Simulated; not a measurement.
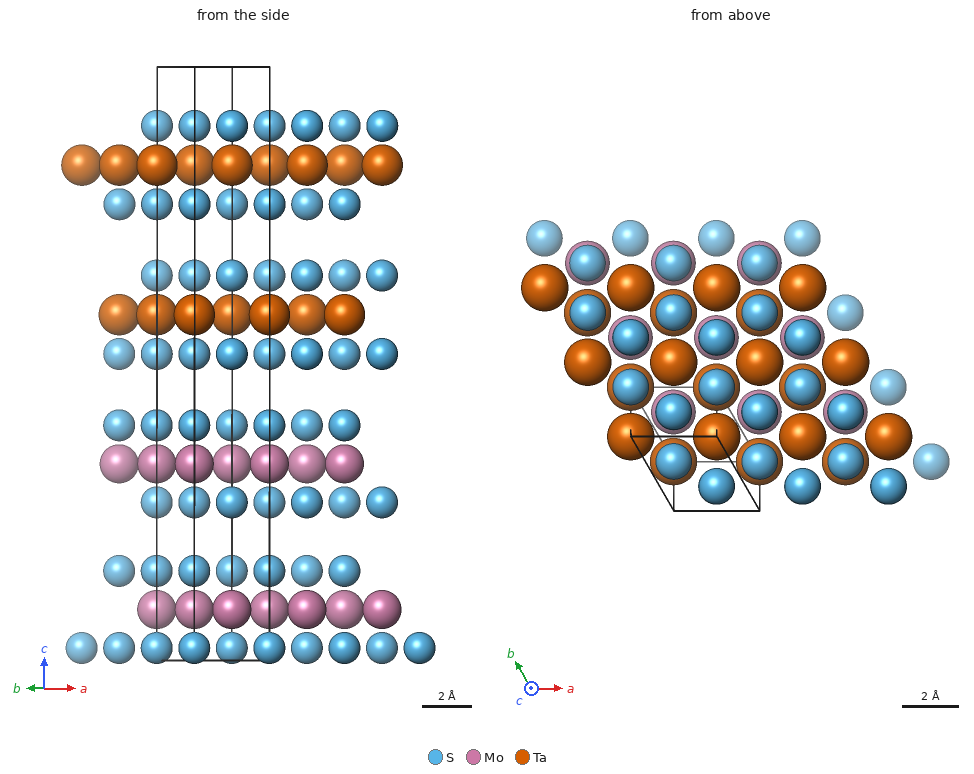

A spheres-only picture of a periodic stack of two materials, seen from the side and from above; the box is the simulation cell in a reduced setting, and 3×3 cells are drawn in the plane (a layer on the cell's face shows at both ends).

### State the materials and surface orientations.

MoS2 (0 0 1) (R-3m, 6 atoms) and TaS2 (0 0 1) (R-3m, 6 atoms).

### Give the in-plane cell and the period of the stack.

The in-plane vectors are 3.12 and 3.12 Å long, those of MoS2, to which TaS2 is strained; the stack repeats after 24.7 Å.

The atoms and the stacking vector were relaxed with the program, DFT PBEsol, scalar-relativistic, plane waves, PAW, the in-plane cell held. The two parents, named as they started, are listed structures, not always the stable forms, and thin layers can change their stacking on relaxation.

The PBEsol cell relaxation behind this (12 atoms in its input) took 3 min on 2 threads of Intel Xeon Platinum 8259CL (Skylake/Cascade Lake), with a peak memory of 1.2 GiB. The host was shared, and the program was a development build.
